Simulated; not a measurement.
# How the lattice of Zr takes up heat

Zirconium (Zr, space group P6₃/mmc, No. 194), a = 3.185 Å and c = 5.122 Å. The phonons behind the curve were computed with PBEsol from force constants that density-functional perturbation theory gave on 3 × 3 × 2 wavevectors.

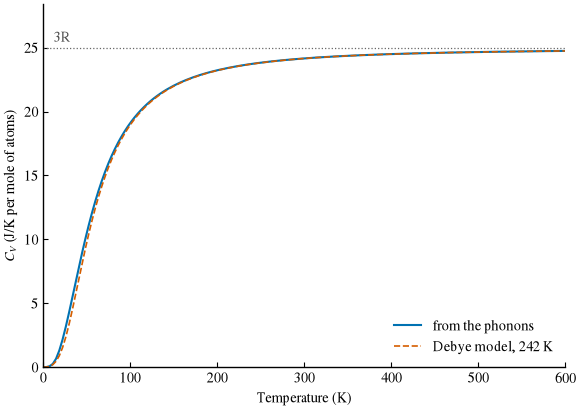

At 300 K the heat capacity is 24.2 J/K per mole of atoms, 97 % of the classical 3R = 24.9. It passes half of the classical value at 58 K. The highest phonon frequency is 202 cm⁻¹, which corresponds to 291 K: far below that temperature the stiffest modes are hardly excited. The dashed line is a Debye model with 242 K, taken from the second moment of the spectrum. It departs most near 34 K, where it is 1.0 J/K lower than the sum over the computed modes. All of this is harmonic, at constant volume.

Run time: 2 min on 16 threads of Arm Neoverse V2, shared host (DFPT phonons and electron-phonon coupling, PBEsol, Zr, 2 atoms, k-mesh 12×12×6, cutoff 789.1 eV, q-mesh 3×3×2).
